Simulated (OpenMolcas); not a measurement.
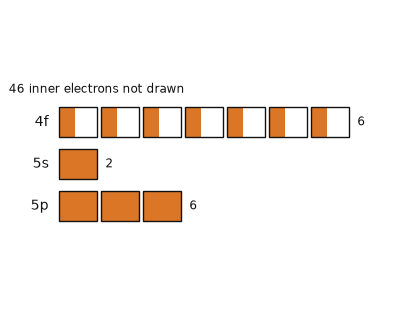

The outer shells of the leading configuration of the lowest level: a box for each of the 2l + 1 orbitals, shaded by the share of the shell that is filled, with the electron count at the right.

Multiconfigurational calculation: Sm²⁺ (part 1 of 2)

- system: Sm²⁺, among 6 point charges of −2 e at 2.91 Å, octahedron (Oh), whose field is part of the energies.
- method: state-averaged CASSCF, active space 6 electrons in the shell 4f, basis ANO-RCC-VTZP, DKH2 scalar Hamiltonian, spin-orbit coupling by RASSI with atomic mean-field integrals (OpenMolcas)

## The input
```
&GATEWAY
Coord
1

Sm 0.0 0.0 0.0
Basis=ANO-RCC-VTZP
Group=XYZ
NoMove
AngMom=0.0 0.0 0.0
AMFI
XField
3 Angstrom 0
2.910000 0.000000 0.000000 -2.000000
0.000000 2.910000 0.000000 -2.000000
0.000000 0.000000 2.910000 -2.000000
&SEWARD
&RASSCF
FileOrb=start.orb
Symmetry=1
Spin=7
nActEl=6 0 0
Inactive=15 12
Ras2=0 7
CIRoot=7 7 1
SDav=7
CIMx=300
Iter=120 100
PrWF=0.3
OrbListing=Nothing
MaxOrb=0
>>> COPY $Project.JobIph JOB001
&RASSCF
FileOrb=start.orb
Symmetry=1
Spin=5
nActEl=6 0 0
Inactive=15 12
Ras2=0 7
CIRoot=140 140 1
SDav=140
CIMx=300
Iter=120 100
PrWF=0.3
OrbListing=Nothing
MaxOrb=0
CIOnly
>>> COPY $Project.JobIph JOB002
&RASSCF
FileOrb=start.orb
Symmetry=1
Spin=3
nActEl=6 0 0
Inactive=15 12
Ras2=0 7
CIRoot=162 162 1
SDav=588
CIMx=300
Iter=120 100
PrWF=0.3
OrbListing=Nothing
MaxOrb=0
CIOnly
>>> COPY $Project.JobIph JOB003
&RASSCF
FileOrb=start.orb
Symmetry=1
Spin=1
nActEl=6 0 0
Inactive=15 12
Ras2=0 7
CIRoot=162 162 1
SDav=490
CIMx=300
Iter=120 100
PrWF=0.3
OrbListing=Nothing
MaxOrb=0
CIOnly
>>> COPY $Project.JobIph JOB004
&RASSI
NrOfJobIphs=3 7 86 75
1 2 3 4 5 6 7
1 2 3 4 5 6 7 8 9 10 11 12 13 14 15 16 17 18 19 20 21 22 23 24 25 26 27
28 29 30 31 32 33 34 35 36 37 38 39 40 41 42 43 44 45 46 47 48 49 50 51
52 53 54 55 56 57 58 59 60 61 62 63 64 65 66 67 68 69 70 71 72 73 74 75
76 77 78 79 80 81 82 83 84 85 86
1 2 3 4 5 6 7 8 9 10 11 12 13 14 15 16 17 18 19 20 21 22 23 24 25 26 27
28 29 30 31 32 33 34 35 36 37 38 39 40 41 42 43 44 45 46 47 48 49 50 51
52 53 54 55 56 57 58 59 60 61 62 63 64 65 66 67 68 69 70 71 72 73 74 75
IphNames
JOB001
JOB002
JOB003
EJob
SpinOrbit
DIPRint=1.0
SOCoupling=1000.0
Subsets=2
Property=9
'ANGMOM' 1 'ANGMOM' 2 'ANGMOM' 3 'MLTPL  1' 1 'MLTPL  1' 2 'MLTPL  1' 3
'AMFI' 1 'AMFI' 2 'AMFI' 3
SOProperty=3
'ANGMOM' 1 'ANGMOM' 2 'ANGMOM' 3
```

The file start.orb holds starting orbitals from an earlier step. A driver script formed the levels outside the program, from RASSI's spin-orbit matrix and the active-space energies, averaged over the components of each term or state.

Run as:
```bash
OMP_NUM_THREADS=1 MOLCAS_MEM=2252 MOLCAS_PROJECT=a pymolcas a.inp > a.log  # once for each step of the input, in one work folder
```

## The program's output (extracts)
```
--- SEWARD ---
Basis set label: SM.ANO-RCC...8S7P5D3F2G1H.

      Electronic valence basis set:
      ------------------
      Associated Effective Charge  62.000000 au
      Associated Actual Charge     62.000000 au
      Nuclear Model: Point charge

      Shell  nPrim  nBasis  Cartesian Spherical Contaminant
         s      25       8        X
         p      22       7        X
         d      15       5                 X
         f      11       3                 X
         g       4       2                 X
         h       2       1                 X
                  Relativistic Douglas-Kroll-Hess integrals:
                    - DKH order of Hamiltonian: 2
                    - DKH order of Properties : 0
                  Atomic mean-field integrals
--- RASSCF ---
Wave function specifications:
      -----------------------------

      Number of closed shell electrons          54
      Number of electrons in active shells       6
      Max number of holes in RAS1 space          0
      Max nr of electrons in RAS3 space          0
      Number of inactive orbitals               27
      Number of active orbitals                  7
      Number of secondary orbitals              70
      Spin quantum number                      3.0
      State symmetry                             1
Orbital specifications:
      -----------------------

      Symmetry species                           1   2
                                                ag  au
      Frozen orbitals                            0   0
      Inactive orbitals                         15  12
      Active orbitals                            0   7
      RAS1 orbitals                              0   0
      RAS2 orbitals                              0   7
      RAS3 orbitals                              0   0
      Secondary orbitals                        36  34
      Deleted orbitals                           0   0
      Number of basis functions                 51  53
      Number of CSFs                             7
      Number of root(s) required                 7
      Iter CI   SX   CI       RASSCF       Energy    max ROT     max BLB   max BLB  Level Ln srch  Step   QN
          iter iter root      energy       change     param      element    value   shift minimum  type update
 Nr of preliminary CI iterations:   1
      Total energies have been shifted. Add               -10000.00 au
        1   1   14    0  -422.23687262    0.00E+00   3.36E-02   15  18 1 -6.88E-02*  0.54   0.00    SX    NO
        2   1   14    0  -422.24202181   -5.15E-03* -1.80E-02   10  24 1 -4.09E-02*  0.43   0.00    SX    NO
        3   1   14    0  -422.24359536   -1.57E-03* -1.59E-02   12  26 1  3.13E-02*  0.51   0.00    SX    NO
        4   1   14    0  -422.24458151   -9.86E-04* -1.14E-02   10  24 1 -2.43E-02*  0.45   0.00    SX    NO
        5   1   14    0  -422.24506678   -4.85E-04*  4.91E-03   10  24 1  1.87E-02*  0.50   0.56    LS   YES
        6   1   11    0  -422.24585237   -7.86E-04* -4.22E-04   12  32 2  7.77E-04*  0.48   1.03    QN   YES
        7   1   10    0  -422.24585534   -2.97E-06*  1.64E-04   12  22 2  3.72E-04*  0.48   1.38    QN   YES
        8   1    8    0  -422.24585577   -4.32E-07*  1.80E-05   12  22 2  5.00E-05   0.48   1.07    QN   YES
        9   1    6    0  -422.24585578   -6.40E-09   3.75E-06   12  39 2 -6.89E-06   0.48   1.14    QN   YES
      Convergence after  9 iterations
       10   1    6    0  -422.24585578   -2.64E-10   3.75E-06   12  32 2 -2.38E-06   0.48   1.14    QN   YES
      Natural orbitals and occupation numbers for root  1
      sym 2:   1.000000   1.000000   1.000000  -0.000000   1.000000   1.000000   1.000000
      Natural orbitals and occupation numbers for root  2
      sym 2:   0.000000   1.000000   1.000000   1.000000   1.000000   1.000000   1.000000
      Natural orbitals and occupation numbers for root  3
      sym 2:   1.000000   1.000000   1.000000   1.000000   1.000000   1.000000  -0.000000
::    RASSCF root number  1 Total energy: -10422.24660759
::    RASSCF root number  2 Total energy: -10422.24660759
::    RASSCF root number  3 Total energy: -10422.24660759
::    RASSCF root number  4 Total energy: -10422.24556427
::    RASSCF root number  5 Total energy: -10422.24556427
::    RASSCF root number  6 Total energy: -10422.24556427
::    RASSCF root number  7 Total energy: -10422.24447491
--- RASSCF ---
Wave function specifications:
      -----------------------------

      Number of closed shell electrons          54
      Number of electrons in active shells       6
      Max number of holes in RAS1 space          0
      Max nr of electrons in RAS3 space          0
      Number of inactive orbitals               27
      Number of active orbitals                  7
      Number of secondary orbitals              70
      Spin quantum number                      2.0
      State symmetry                             1
Orbital specifications:
      -----------------------

      Symmetry species                           1   2
                                                ag  au
      Frozen orbitals                            0   0
      Inactive orbitals                         15  12
      Active orbitals                            0   7
      RAS1 orbitals                              0   0
      RAS2 orbitals                              0   7
      RAS3 orbitals                              0   0
      Secondary orbitals                        36  34
      Deleted orbitals                           0   0
      Number of basis functions                 51  53
      Number of CSFs                           140
      Number of root(s) required               140
      Iter CI   SX   CI       RASSCF       Energy    max ROT     max BLB   max BLB  Level Ln srch  Step   QN
          iter iter root      energy       change     param      element    value   shift minimum  type update
 Nr of preliminary CI iterations:   1
        1   1    0    0-10422.04609627    0.00E+00   0.00E+00   14  30 2 -1.84E-02*  0.00   0.00    SX    NO
      Natural orbitals and occupation numbers for root  1
      sym 2:   0.905363   0.915089   0.924139   0.768485   0.774375   0.889289   0.823259
      Natural orbitals and occupation numbers for root  2
      sym 2:   0.774386   0.915281   0.823264   0.768507   0.905157   0.889201   0.924203
      Natural orbitals and occupation numbers for root  3
      sym 2:   0.767125   0.897499   0.908169   0.920582   0.908246   0.831250   0.767129
::    RASSCF root number  1 Total energy: -10422.14761813
::    RASSCF root number  2 Total energy: -10422.14761813
::    RASSCF root number  3 Total energy: -10422.14761813
::    RASSCF root number  4 Total energy: -10422.14720582
::    RASSCF root number  5 Total energy: -10422.14720582
::    RASSCF root number  6 Total energy: -10422.13398562
::    RASSCF root number  7 Total energy: -10422.13398562
::    RASSCF root number  8 Total energy: -10422.13398562
::    RASSCF root number  9 Total energy: -10422.13387007
::    RASSCF root number 10 Total energy: -10422.13387007
::    RASSCF root number 11 Total energy: -10422.13351404
::    RASSCF root number 12 Total energy: -10422.13351404
::    RASSCF root number 13 Total energy: -10422.13351404
::    RASSCF root number 14 Total energy: -10422.13304354
::    RASSCF root number 15 Total energy: -10422.13304354
::    RASSCF root number 16 Total energy: -10422.13304354
::    RASSCF root number 17 Total energy: -10422.13196343
::    RASSCF root number 18 Total energy: -10422.13196343
::    RASSCF root number 19 Total energy: -10422.13191493
::    RASSCF root number 20 Total energy: -10422.13191493
::    RASSCF root number 21 Total energy: -10422.13191493
::    RASSCF root number 22 Total energy: -10422.13183400
::    RASSCF root number 23 Total energy: -10422.12840881
::    RASSCF root number 24 Total energy: -10422.12817090
::    RASSCF root number 25 Total energy: -10422.12817090
::    RASSCF root number 26 Total energy: -10422.12817090
::    RASSCF root number 27 Total energy: -10422.12798594
::    RASSCF root number 28 Total energy: -10422.12798594
::    RASSCF root number 29 Total energy: -10422.12733520
::    RASSCF root number 30 Total energy: -10422.12733519
--- RASSCF ---
Wave function specifications:
      -----------------------------

      Number of closed shell electrons          54
      Number of electrons in active shells       6
      Max number of holes in RAS1 space          0
      Max nr of electrons in RAS3 space          0
      Number of inactive orbitals               27
      Number of active orbitals                  7
      Number of secondary orbitals              70
      Spin quantum number                      1.0
      State symmetry                             1
Orbital specifications:
      -----------------------

      Symmetry species                           1   2
                                                ag  au
      Frozen orbitals                            0   0
      Inactive orbitals                         15  12
      Active orbitals                            0   7
      RAS1 orbitals                              0   0
      RAS2 orbitals                              0   7
      RAS3 orbitals                              0   0
      Secondary orbitals                        36  34
      Deleted orbitals                           0   0
      Number of basis functions                 51  53
      Number of CSFs                           588
      Number of root(s) required               162
      Iter CI   SX   CI       RASSCF       Energy    max ROT     max BLB   max BLB  Level Ln srch  Step   QN
          iter iter root      energy       change     param      element    value   shift minimum  type update
 Nr of preliminary CI iterations:   1
        1   1    0    0-10422.03984928    0.00E+00   0.00E+00   14  30 2 -2.04E-02*  0.00   0.00    SX    NO
      Natural orbitals and occupation numbers for root  1
      sym 2:   0.843247   0.866237   0.870631   0.842279   0.864916   0.867510   0.845180
      Natural orbitals and occupation numbers for root  2
      sym 2:   0.842412   0.866206   0.870318   0.843195   0.865186   0.867491   0.845193
      Natural orbitals and occupation numbers for root  3
      sym 2:   0.842484   0.866203   0.870157   0.845198   0.867523   0.865278   0.843156
::    RASSCF root number  1 Total energy: -10422.06419842
::    RASSCF root number  2 Total energy: -10422.06419842
::    RASSCF root number  3 Total energy: -10422.06419842
::    RASSCF root number  4 Total energy: -10422.05930953
::    RASSCF root number  5 Total energy: -10422.05930953
::    RASSCF root number  6 Total energy: -10422.05930953
::    RASSCF root number  7 Total energy: -10422.05929036
::    RASSCF root number  8 Total energy: -10422.05929036
::    RASSCF root number  9 Total energy: -10422.05929036
::    RASSCF root number 10 Total energy: -10422.05914651
::    RASSCF root number 11 Total energy: -10422.05908837
::    RASSCF root number 12 Total energy: -10422.05908837
::    RASSCF root number 13 Total energy: -10422.05908837
::    RASSCF root number 14 Total energy: -10422.05905915
::    RASSCF root number 15 Total energy: -10422.05905915
::    RASSCF root number 16 Total energy: -10422.05901651
::    RASSCF root number 17 Total energy: -10422.05901651
::    RASSCF root number 18 Total energy: -10422.05901651
::    RASSCF root number 19 Total energy: -10422.05877633
::    RASSCF root number 20 Total energy: -10422.05877633
::    RASSCF root number 21 Total energy: -10422.05877633
::    RASSCF root number 22 Total energy: -10422.05876314
::    RASSCF root number 23 Total energy: -10422.05876314
::    RASSCF root number 24 Total energy: -10422.05874828
::    RASSCF root number 25 Total energy: -10422.05874828
::    RASSCF root number 26 Total energy: -10422.05874828
::    RASSCF root number 27 Total energy: -10422.05569992
::    RASSCF root number 28 Total energy: -10422.05562788
::    RASSCF root number 29 Total energy: -10422.05562788
::    RASSCF root number 30 Total energy: -10422.05562788
--- RASSCF ---
Wave function specifications:
      -----------------------------

      Number of closed shell electrons          54
      Number of electrons in active shells       6
      Max number of holes in RAS1 space          0
      Max nr of electrons in RAS3 space          0
      Number of inactive orbitals               27
      Number of active orbitals                  7
      Number of secondary orbitals              70
      Spin quantum number                      0.0
      State symmetry                             1
Orbital specifications:
      -----------------------

      Symmetry species                           1   2
                                                ag  au
      Frozen orbitals                            0   0
      Inactive orbitals                         15  12
      Active orbitals                            0   7
      RAS1 orbitals                              0   0
      RAS2 orbitals                              0   7
      RAS3 orbitals                              0   0
      Secondary orbitals                        36  34
      Deleted orbitals                           0   0
      Number of basis functions                 51  53
      Number of CSFs                           490
      Number of root(s) required               162
      Iter CI   SX   CI       RASSCF       Energy    max ROT     max BLB   max BLB  Level Ln srch  Step   QN
          iter iter root      energy       change     param      element    value   shift minimum  type update
 Nr of preliminary CI iterations:   1
        1   1    0    0-10421.99280160    0.00E+00   0.00E+00   14  30 2 -2.46E-02*  0.00   0.00    SX    NO
      Natural orbitals and occupation numbers for root  1
      sym 2:   0.846250   0.861998   0.866417   0.846250   0.866417   0.866417   0.846250
      Natural orbitals and occupation numbers for root  2
      sym 2:   0.807618   0.997686   1.018699   0.327851   1.018895   1.010343   0.818909
      Natural orbitals and occupation numbers for root  3
      sym 2:   0.484040   0.997686   1.013264   0.975085   1.013067   1.021532   0.495327
::    RASSCF root number  1 Total energy: -10422.02654445
::    RASSCF root number  2 Total energy: -10422.02316668
::    RASSCF root number  3 Total energy: -10422.02316668
::    RASSCF root number  4 Total energy: -10422.02316617
::    RASSCF root number  5 Total energy: -10422.02316617
::    RASSCF root number  6 Total energy: -10422.02316617
::    RASSCF root number  7 Total energy: -10422.02316514
::    RASSCF root number  8 Total energy: -10422.02248832
::    RASSCF root number  9 Total energy: -10422.02248832
::    RASSCF root number 10 Total energy: -10422.02248832
::    RASSCF root number 11 Total energy: -10422.02248823
::    RASSCF root number 12 Total energy: -10422.02248823
::    RASSCF root number 13 Total energy: -10422.02248823
::    RASSCF root number 14 Total energy: -10422.02212280
::    RASSCF root number 15 Total energy: -10422.02212280
::    RASSCF root number 16 Total energy: -10422.02210625
::    RASSCF root number 17 Total energy: -10422.02210625
::    RASSCF root number 18 Total energy: -10422.02210625
::    RASSCF root number 19 Total energy: -10422.02205014
::    RASSCF root number 20 Total energy: -10422.02192431
::    RASSCF root number 21 Total energy: -10422.02192431
::    RASSCF root number 22 Total energy: -10422.02192431
::    RASSCF root number 23 Total energy: -10422.02188497
::    RASSCF root number 24 Total energy: -10422.02188497
::    RASSCF root number 25 Total energy: -10422.02188497
::    RASSCF root number 26 Total energy: -10422.02185221
::    RASSCF root number 27 Total energy: -10422.01758440
::    RASSCF root number 28 Total energy: -10422.01758440
::    RASSCF root number 29 Total energy: -10422.01758440
::    RASSCF root number 30 Total energy: -10422.01748963
```

(Continued in part 2.) Outcome of the run: converged.

The OpenMolcas run behind this took 2.2 min (wall time) on one thread (processor not recorded).
